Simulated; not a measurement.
# Infrared spectrum of MgS from first principles

MgS in the hexagonal space group P6₃mc, with a = 3.985 Å and c = 6.359 Å. The modes were computed with LDA by linear response (a plane-wave cutoff of 420 eV and 6 × 6 × 4 k-points), at the computed lattice constants. Each line is drawn with a width of 8 cm⁻¹, chosen for the plot; the lines are those of transverse modes, and the longitudinal ones of polar modes lie higher.

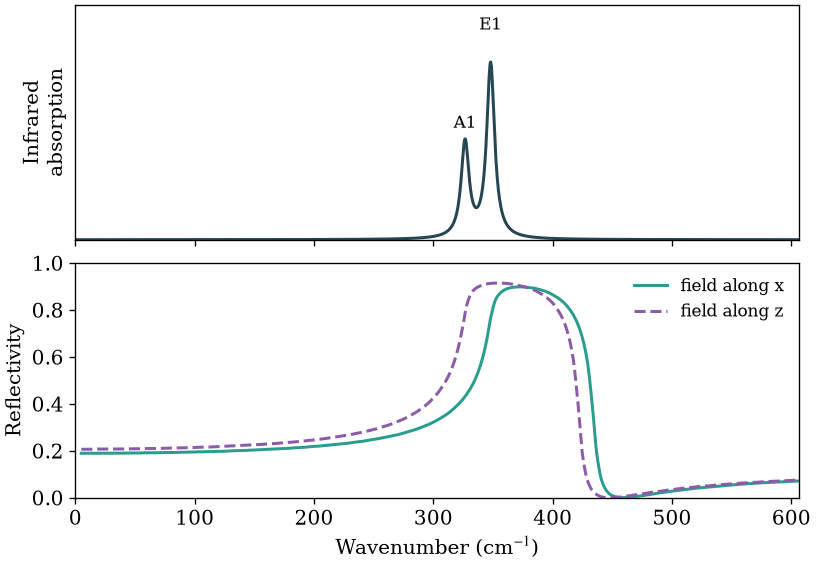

The primitive cell has four atoms, so there are 9 optical modes at the zone centre; they fall on six frequencies. In the infrared spectrum the E1 mode at 348.0 cm⁻¹ is the strongest. With the field along x more than 80 % of the light is reflected from about 350 to 415 cm⁻¹: the reststrahlen band. The reflectivity treats each mode as an oscillator whose damping is assumed to be 2 % of its frequency.

| frequency (cm⁻¹) | modes | infrared (strongest = 100) |
| --- | --- | --- |
| 85.0 | 2 | 0 |
| 264.6 | 1 | 0 |
| 326.6 | 1 | 54 |
| 334.3 | 1 | 0 |
| 343.7 | 2 | 0 |
| 348.0 | 2 | 100 |

MgS normally takes another structure (Fm3̄m).

Run time: 52 s on 2 threads of Arm Neoverse V1, shared host (DFPT phonons, LDA, MgS, 4 atoms, k-mesh 6×6×4, cutoff 420 eV).
